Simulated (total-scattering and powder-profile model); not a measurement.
# Peak widths in the powder pattern of CsInCl₃: size and strain

CsInCl₃ (space group Fm3̄m, No. 225); a = 11.020 Å (computed by DFT). The lines were simulated for X-rays of 0.3542 Å with everything equal but the crystallites: large ones, ones of 100 nm and 20 nm, and ones with a microstrain of 0.1 %. The left panel shows the shape that the simulation gives one line, without its neighbours; the right one shows the widths of all lines.

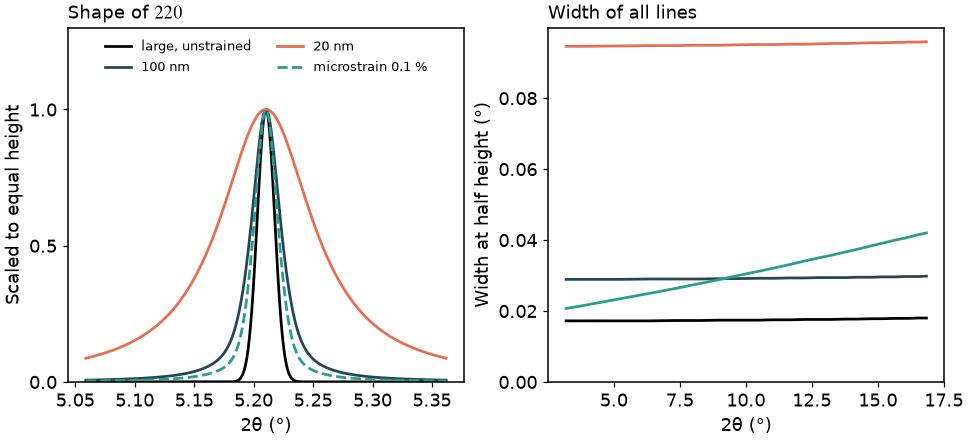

(220) at 5.2° is 0.017° wide for large, unstrained crystallites, which is the instrument's share, and 0.095° for crystallites of 20 nm. Scherrer's formula D = 0.9λ/(β cos θ), with the difference of 0.078° as β, gives 24 nm against the 20 nm put in; the two widths don't simply add, since the instrument's part is Gaussian and that of the size Lorentzian. Microstrain, a spread of the lattice constants, broadens lines by 4ε tan θ and so acts most at high angles, while the size broadens them by 1/cos θ, nearly evenly at low angles. That difference tells the two apart. The run says nothing on whether this crystal structure is the stable one.
